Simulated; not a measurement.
# Ta: what Al Kα photoemission sees of the valence band

Ta, cubic, space group Im3̄m (No. 229), a = 3.303 Å. Calculated with the PBEsol functional (a plane-wave cutoff of 420 eV and 16 × 16 × 16 k-points); the density of states was taken on 24 × 24 × 24 k-points. Each shell's density of states is weighted with its atomic cross section and its angular factor (linearly polarised light, analyser at 0°) and broadened (Gaussian of 0.6 eV, Lorentzian of 0.2 eV growing by 0.03 eV per eV of depth).

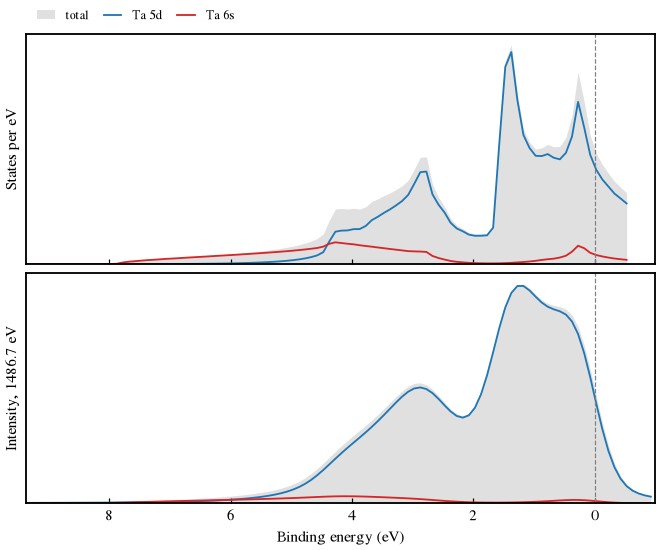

Of the filled states in the plot 81 % are Ta 5d, but they give 95 % of the intensity that these states yield at 1486.7 eV, since their cross section per electron is the larger one. In the plot the spectrum peaks at 1.2 eV (Ta 5d, 99 %) and 2.9 eV (Ta 5d, 96 %).

Kohn–Sham levels stand in for ionisation energies here, which is an approximation. Spin–orbit coupling is left out; with Ta it would split and shift some states.

Run time: 1.9 s on 8 threads of Arm Neoverse V2, shared host (SCF and DOS, PBEsol, Ta, 1 atom, k-mesh 16×16×16, cutoff 420 eV, dense mesh 24×24×24).
